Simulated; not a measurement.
# Counting the atoms in a cell of EuBrO

EuBrO, tetragonal, space group P4/nmm (No. 129), a = 3.915 Å and c = 8.054 Å. This is the relaxed structure, by PBE with D4 dispersion.

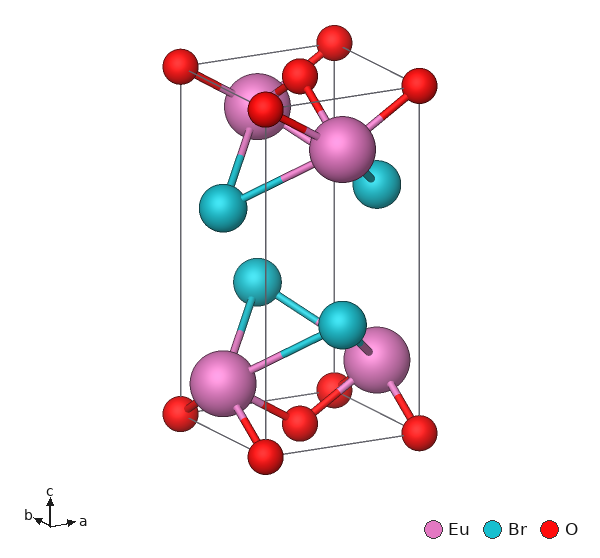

An atom on a face belongs half to this cell, one on an edge a quarter and one at a corner an eighth, since the neighbouring cells share it. That gives:

```
element        place  drawn  share of each  atoms
     Eu    on a face      4            1/2      2
     Br    on a face      4            1/2      2
      O  at a corner      8            1/8      1
      O    on a face      2            1/2      1
```

So the cell holds 2 Eu, 2 Br and 2 O, which is two formula units of EuBrO.

Its volume is 123.42 Å³ and the atoms in it weigh 495.73 u, so the density is 495.73 × 1.6605 / 123.42 = 6.67 g/cm³.

Run time: 25 s on 4 threads of Intel Xeon 6975P-C (Granite Rapids), shared host (cell relaxation, PBE+D4, spin-polarised, EuBrO, 6 atoms, k-mesh 6×6×4, cutoff 420 eV).
